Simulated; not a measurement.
## Molecular dynamics, with input and output: WH3O4F (part 1 of 2)

The run: molecular dynamics of WH3O4F. Method and program: RKS BLYP-d3bj/def2-SVP.

The geometry comes from this level: PBE0-D4/def2-TZVP.

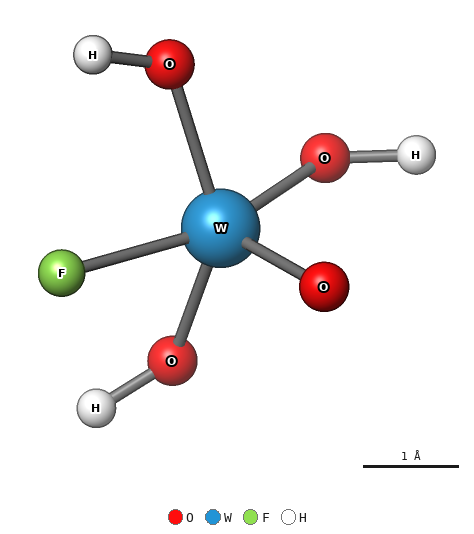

*The starting structure (ball-and-stick view, seen at a tilt). Sticks mark near contacts.*

**Input**
```yaml
crystal:
  periodic: [false, false, false]
  atoms:
    - {symbol: O, position_ang: [0.192927, -0.699561, 1.743200]}
    - {symbol: W, position_ang: [0.032451, -0.073172, 0.186359]}
    - {symbol: O, position_ang: [1.624804, -0.425159, -0.772810]}
    - {symbol: O, position_ang: [-0.856209, -1.428470, -0.739094]}
    - {symbol: O, position_ang: [-1.513375, 1.016181, 0.130382]}
    - {symbol: F, position_ang: [0.879399, 1.639191, 0.396142]}
    - {symbol: H, position_ang: [2.313469, 0.243738, -0.808859]}
    - {symbol: H, position_ang: [-1.154432, -2.282415, -0.420553]}
    - {symbol: H, position_ang: [-1.430533, 1.963366, 0.268033]}
basis:
  gaussian: {orbitals: def2-SVP}
hamiltonian: {xc: {name: BLYP}, dispersion: d3bj}
md: {timestep: 0.5 fs, n_steps: 20, ensemble: nve, temperature: 700, initial_velocities: maxwell_boltzmann, seed: 640}
```

Command:
```bash
dft run in.yaml --threads 4 --pin off --events-out ev --progress --plain --max-ram 11315MiB
```

**The program's output**
```
Functional definition: BLYP
  name "BLYP"
  cite "Becke, Phys. Rev. A 38, 3098 (1988) doi:10.1103/PhysRevA.38.3098"
  cite "Lee, Yang & Parr, Phys. Rev. B 37, 785 (1988) doi:10.1103/PhysRevB.37.785"
  parameter beta = 0.0042
  parameter a = 0.04918
  parameter b = 0.132
  parameter c = 0.2533
  parameter d = 0.349
  exchange = b88_x(beta = beta)
  correlation = lyp_c(a = a, b = b, c = c, d = d)
1201 factors; their error is unknown
mean field evaluation 1: about -12747.6388 eV, gradient 1.3e2 eV
mean field evaluation 2: about -12476.1774 eV, gradient 3.4e2 eV
mean field evaluation 4: about -12772.4633 eV, gradient 4.4e1 eV
mean field evaluation 8: about -12775.8037 eV, gradient 2.0e0 eV
mean field evaluation 16: about -12775.7570 eV, gradient 1.5e-2 eV
mean field -12775.75701506 eV, -469.5004105842 hartree, gradient 1.2e-5 eV, S^2 0.000000; 0 other end points of the search recorded, 0 dependent functions left out
the calculation of the forces begins
reference -12775.75742366 eV, -469.5004256000 hartree; 29, 29 occupied and 88, 88 virtual orbitals, 1201 factors
md step     0: t =     0.00 fs  T =   700.0 K  F+E_penalty+E_count = -12776.17360931 eV  E_kin = 0.633374 eV  conserved = -12775.54023532 eV  (34 SCF iters)
these checks for a lower state are left out or cut short: starts, cluster_reference, orbital_swaps, neighbouring_geometries, increment
1201 factors; their error is unknown
mean field -12775.74353465 eV, -469.4999151882 hartree, gradient 1.7e-5 eV, S^2 0.000000; 0 other end points of the search recorded, 0 dependent functions left out
[... from here on the field's lines of each further geometry are left out, up to the last ...]
md step     1: t =     0.50 fs  T =   685.6 K  F+E_penalty+E_count = -12776.16027823 eV  E_kin = 0.620382 eV  conserved = -12775.53989672 eV  (33 SCF iters, 9 dispersion substeps)
md step     2: t =     1.00 fs  T =   667.9 K  F+E_penalty+E_count = -12776.14369788 eV  E_kin = 0.604345 eV  conserved = -12775.53935287 eV  (33 SCF iters, 9 dispersion substeps)
md step     3: t =     1.50 fs  T =   655.7 K  F+E_penalty+E_count = -12776.13228630 eV  E_kin = 0.593275 eV  conserved = -12775.53901115 eV  (33 SCF iters, 9 dispersion substeps)
md step     4: t =     2.00 fs  T =   654.4 K  F+E_penalty+E_count = -12776.13123586 eV  E_kin = 0.592075 eV  conserved = -12775.53916062 eV  (32 SCF iters, 9 dispersion substeps)
md step     5: t =     2.50 fs  T =   661.7 K  F+E_penalty+E_count = -12776.13835037 eV  E_kin = 0.598683 eV  conserved = -12775.53966774 eV  (32 SCF iters, 9 dispersion substeps)
md step     6: t =     3.00 fs  T =   669.5 K  F+E_penalty+E_count = -12776.14593909 eV  E_kin = 0.605810 eV  conserved = -12775.54012949 eV  (32 SCF iters, 9 dispersion substeps)
md step     7: t =     3.50 fs  T =   670.2 K  F+E_penalty+E_count = -12776.14670148 eV  E_kin = 0.606439 eV  conserved = -12775.54026240 eV  (32 SCF iters, 9 dispersion substeps)
md step     8: t =     4.00 fs  T =   660.9 K  F+E_penalty+E_count = -12776.13809373 eV  E_kin = 0.598019 eV  conserved = -12775.54007464 eV  (32 SCF iters, 9 dispersion substeps)
md step     9: t =     4.50 fs  T =   644.0 K  F+E_penalty+E_count = -12776.12249154 eV  E_kin = 0.582742 eV  conserved = -12775.53974947 eV  (32 SCF iters, 9 dispersion substeps)
md step    10: t =     5.00 fs  T =   624.6 K  F+E_penalty+E_count = -12776.10459469 eV  E_kin = 0.565127 eV  conserved = -12775.53946809 eV  (33 SCF iters, 9 dispersion substeps)
md step    11: t =     5.50 fs  T =   607.1 K  F+E_penalty+E_count = -12776.08866494 eV  E_kin = 0.549345 eV  conserved = -12775.53931959 eV  (34 SCF iters, 9 dispersion substeps)
md step    12: t =     6.00 fs  T =   594.3 K  F+E_penalty+E_count = -12776.07704265 eV  E_kin = 0.537736 eV  conserved = -12775.53930635 eV  (33 SCF iters, 9 dispersion substeps)
md step    13: t =     6.50 fs  T =   586.4 K  F+E_penalty+E_count = -12776.06998974 eV  E_kin = 0.530598 eV  conserved = -12775.53939125 eV  (34 SCF iters, 9 dispersion substeps)
md step    14: t =     7.00 fs  T =   582.0 K  F+E_penalty+E_count = -12776.06618804 eV  E_kin = 0.526642 eV  conserved = -12775.53954598 eV  (34 SCF iters, 9 dispersion substeps)
md step    15: t =     7.50 fs  T =   578.5 K  F+E_penalty+E_count = -12776.06318981 eV  E_kin = 0.523427 eV  conserved = -12775.53976265 eV  (33 SCF iters, 9 dispersion substeps)
md step    16: t =     8.00 fs  T =   572.1 K  F+E_penalty+E_count = -12776.05765774 eV  E_kin = 0.517646 eV  conserved = -12775.54001144 eV  (33 SCF iters, 9 dispersion substeps)
md step    17: t =     8.50 fs  T =   559.0 K  F+E_penalty+E_count = -12776.04598435 eV  E_kin = 0.505802 eV  conserved = -12775.54018234 eV  (33 SCF iters, 9 dispersion substeps)
md step    18: t =     9.00 fs  T =   537.0 K  F+E_penalty+E_count = -12776.02602587 eV  E_kin = 0.485918 eV  conserved = -12775.54010794 eV  (33 SCF iters, 9 dispersion substeps)
md step    19: t =     9.50 fs  T =   508.1 K  F+E_penalty+E_count = -12775.99947488 eV  E_kin = 0.459753 eV  conserved = -12775.53972153 eV  (33 SCF iters, 9 dispersion substeps)
the calculation of the forces begins
reference -12775.56003515 eV, -469.4931717060 hartree; 29, 29 occupied and 88, 88 virtual orbitals, 1201 factors
1201 factors; their error is unknown
mean field -12775.55962505 eV, -469.4931566354 hartree, gradient 2.0e-5 eV, S^2 0.000000; 1 other end points of the search recorded, 0 dependent functions left out
the calculation of the forces begins
reference -12775.56003515 eV, -469.4931717060 hartree; 29, 29 occupied and 88, 88 virtual orbitals, 1201 factors
md step    20: t =    10.00 fs  T =   478.9 K  F+E_penalty+E_count = -12775.97255299 eV  E_kin = 0.433328 eV  conserved = -12775.53922453 eV  (34 SCF iters, 9 dispersion substeps)
```

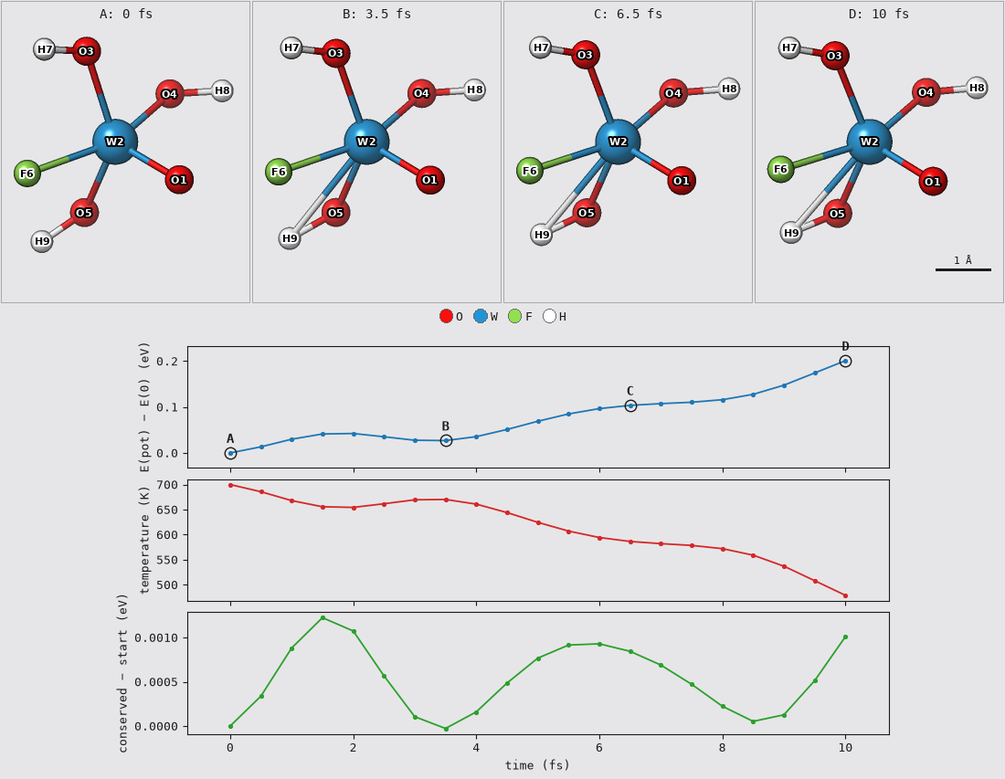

*Frames of the molecular dynamics (ball-and-stick, seen at a tilt) above the curves, on which the letters mark them.*

The trajectory kept here has 21 frames over 10 fs. The temperature starts at 700 K, ranges from 479 to 700 K and averages 566 K over the second half. The potential energy ends 0.201 eV above its first value. The conserved quantity stays within 0.0013 eV. After an unweighted best fit of the last frame on the first, the root-mean-square displacement is 0.11 Å, and H9 has moved furthest (0.19 Å).

```
Total energy: -12775.97296308 eV, -469.5083465276 hartree
Atom 0 at     0.237476    -0.678886     1.802571 Å, force    -0.424578     0.222043    -1.115902 eV/Å
Atom 1 at     0.012779    -0.080147     0.177855 Å, force     1.721948    -0.383062     1.679414 eV/Å
Atom 2 at     1.654769    -0.296089    -0.728263 Å, force    -0.095392    -1.774987    -0.800444 eV/Å
Atom 3 at    -0.854144    -1.484052    -0.735174 Å, force     0.576299     1.741731    -0.704835 eV/Å
Atom 4 at    -1.528413     1.030297     0.131035 Å, force     0.031734     0.576692     0.000461 eV/Å
Atom 5 at     1.006397     1.611727     0.399999 Å, force    -1.084432     0.656466     0.253206 eV/Å
Atom 6 at     2.318002     0.369209    -0.929936 Å, force     0.357912     0.627596     0.062366 eV/Å
Atom 7 at    -1.160805    -2.327477    -0.472678 Å, force    -0.735628    -2.038206     0.566301 eV/Å
Atom 8 at    -1.211226     1.954010     0.197507 Å, force    -0.347863     0.371727     0.059432 eV/Å
Dipole moment:    -0.106182    -0.080857    -0.410902 e Å
```

**Trajectory as extended XYZ (Å, eV, eV/Å), 21 frames, from step=0 to step=20**
```
9
Properties=species:S:1:pos:R:3:forces:R:3 step=0 time_fs=0.0 energy=-12776.17361 temperature=700.0
O     0.1929   -0.6996    1.7432    0.2032  -0.8316   2.0309
W     0.0325   -0.0732    0.1864   -0.0683   0.5053  -1.0366
O     1.6248   -0.4252   -0.7728    0.3522  -0.6935  -0.4563
O    -0.8562   -1.4285   -0.7391   -0.2830  -0.1595  -0.7243
O    -1.5134    1.0162    0.1304   -0.8867  -0.1249  -0.0991
F     0.8794    1.6392    0.3961    0.3536   0.7207   0.0781
H     2.3135    0.2437   -0.8089    0.6452   0.5338  -0.0805
H    -1.1544   -2.2824   -0.4206   -0.3069  -0.7849   0.1807
H    -1.4305    1.9634    0.2680   -0.0092   0.8346   0.1072
9
Properties=species:S:1:pos:R:3:forces:R:3 step=1 time_fs=0.5 energy=-12776.16028 temperature=685.6
O     0.1951   -0.6978    1.7445    0.1834  -0.8126   1.9643
W     0.0314   -0.0735    0.1859    0.0260   0.4810  -0.9449
O     1.6249   -0.4179   -0.7694    0.3804  -0.7525  -0.4990
O    -0.8556   -1.4307   -0.7380   -0.0429   0.5184  -0.9664
O    -1.5133    1.0151    0.1303   -0.8586   0.2999  -0.0418
F     0.8859    1.6369    0.3962    0.2874   0.7329   0.0855
H     2.3144    0.2492   -0.8165    0.6321   0.5404  -0.0757
H    -1.1502   -2.2729   -0.4255   -0.5515  -1.4765   0.4245
H    -1.4134    1.9687    0.2653   -0.0563   0.4691   0.0536
9
Properties=species:S:1:pos:R:3:forces:R:3 step=2 time_fs=1.0 energy=-12776.14370 temperature=667.9
O     0.1974   -0.6961    1.7462    0.1618  -0.7862   1.8797
W     0.0303   -0.0739    0.1855    0.1224   0.4517  -0.8355
O     1.6251   -0.4107   -0.7662    0.4876  -0.7351  -0.5489
O    -0.8550   -1.4328   -0.7371    0.1410   1.0361  -1.1493
O    -1.5133    1.0141    0.1303   -0.8118   0.7638   0.0177
F     0.8925    1.6347    0.3962    0.2206   0.7454   0.0934
H     2.3169    0.2559   -0.8243    0.5360   0.4690  -0.0627
H    -1.1472   -2.2668   -0.4294   -0.7386  -2.0048   0.6084
H    -1.3964    1.9751    0.2626   -0.1189   0.0601  -0.0028
9
Properties=species:S:1:pos:R:3:forces:R:3 step=3 time_fs=1.5 energy=-12776.13229 temperature=655.7
O     0.1996   -0.6945    1.7481    0.1384  -0.7529   1.7784
W     0.0293   -0.0743    0.1851    0.2205   0.4182  -0.7089
O     1.6253   -0.4037   -0.7629    0.6596  -0.6553  -0.6079
O    -0.8544   -1.4348   -0.7363    0.2223   1.2638  -1.2285
O    -1.5134    1.0132    0.1302   -0.7515   1.2082   0.0713
F     0.8991    1.6326    0.3963    0.1530   0.7581   0.1018
H     2.3207    0.2638   -0.8322    0.3713   0.3340  -0.0393
H    -1.1460   -2.2656   -0.4318   -0.8224  -2.2403   0.6869
H    -1.3797    1.9817    0.2600   -0.1911  -0.3338  -0.0537
9
Properties=species:S:1:pos:R:3:forces:R:3 step=4 time_fs=2.0 energy=-12776.13124 temperature=654.4
O     0.2019   -0.6931    1.7503    0.1134  -0.7133   1.6618
W     0.0282   -0.0746    0.1846    0.3198   0.3812  -0.5664
O     1.6256   -0.3967   -0.7598    0.8708  -0.5369  -0.6757
O    -0.8537   -1.4366   -0.7357    0.1775   1.1365  -1.1833
O    -1.5137    1.0125    0.1302   -0.6841   1.5890   0.1135
F     0.9057    1.6305    0.3963    0.0846   0.7706   0.1105
H     2.3254    0.2724   -0.8403    0.1630   0.1594  -0.0056
H    -1.1468   -2.2697   -0.4326   -0.7793  -2.1182   0.6388
H    -1.3634    1.9874    0.2573   -0.2658  -0.6684  -0.0936
9
Properties=species:S:1:pos:R:3:forces:R:3 step=5 time_fs=2.5 energy=-12776.13835 temperature=661.7
O     0.2042   -0.6918    1.7527    0.0867  -0.6679   1.5310
W     0.0272   -0.0750    0.1842    0.4200   0.3410  -0.4104
O     1.6261   -0.3899   -0.7568    1.0918  -0.4065  -0.7495
O    -0.8530   -1.4382   -0.7353    0.0182   0.6884  -1.0279
O    -1.5141    1.0120    0.1301   -0.6158   1.8778   0.1420
F     0.9123    1.6286    0.3964    0.0152   0.7824   0.1196
H     2.3304    0.2815   -0.8484   -0.0597  -0.0276   0.0361
H    -1.1495   -2.2789   -0.4318   -0.6206  -1.6720   0.4790
H    -1.3478    1.9916    0.2543   -0.3358  -0.9156  -0.1198
```

Time and hardware: the run behind this (9 atoms in its input) took 23 s on 4 threads of Intel Xeon Platinum 8488C. The host was shared, so the time is rough. The program was a development build.
